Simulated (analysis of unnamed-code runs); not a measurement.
# H_i in Li₂S: formation energy and charge states

An H interstitial, placed behind an S atom, on its antibonding side (H_i) in Li₂S (Fm3̄m), in a supercell of 48 atoms. The total energies were computed with PBEsol in GPAW. Formation energies are given with chemical potentials of the pure elements. Each straight piece belongs to one charge state, whose charge is the slope; dots mark the transition levels.

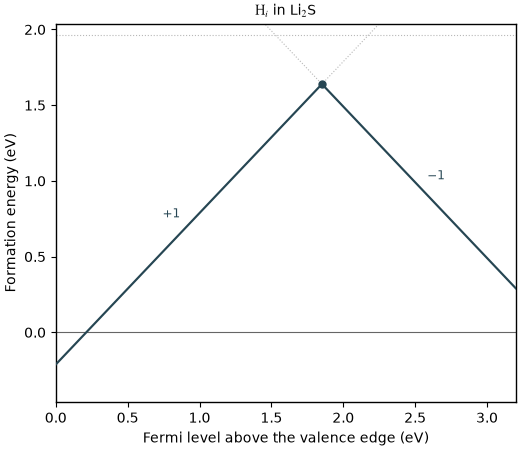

As the Fermi level rises through the gap, the lowest state goes +1 → −1. The transition level is ε(+1/−1) = 1.85 eV above the valence edge. 0 is never the lowest state: the defect goes from +1 straight to −1, which is called negative-U behaviour. The formation energy is negative below about 0.2 eV; the crystal would take up the defect until the Fermi level leaves that range.

Charge states from +1 to −1 were run. Only this site was run; in some charge states another one may be lower. Charged states carry corrections for the periodic images and the potential's zero, of up to 0.28 eV. PBEsol gives a gap of 3.20 eV, probably less than the measured one, and it can misplace deep levels by several tenths of an eV. The chemical potential of H is that of the pure element; where a compound with the host's elements holds it more firmly, the true limit is lower, which raises all these energies alike and leaves the levels alone.

Wall times in the study that this comes from, which may hold more runs than are used here (PBEsol), all on 4 MPI ranks of Intel Xeon 6975P-C (Granite Rapids), shared host:

| program | run | formula | atoms | charge | k-mesh | cutoff | wall time |
| --- | --- | --- | --- | --- | --- | --- | --- |
| Quantum ESPRESSO's pw.x | cell relaxation | S | 24 | 0 | 4×3×2 | 544.2 eV | 33 min |
| Quantum ESPRESSO's pw.x and pp.x | relaxation of atoms and post-processing | Li32HS16 | 49 | -1 | – | 544.2 eV | 17 min |
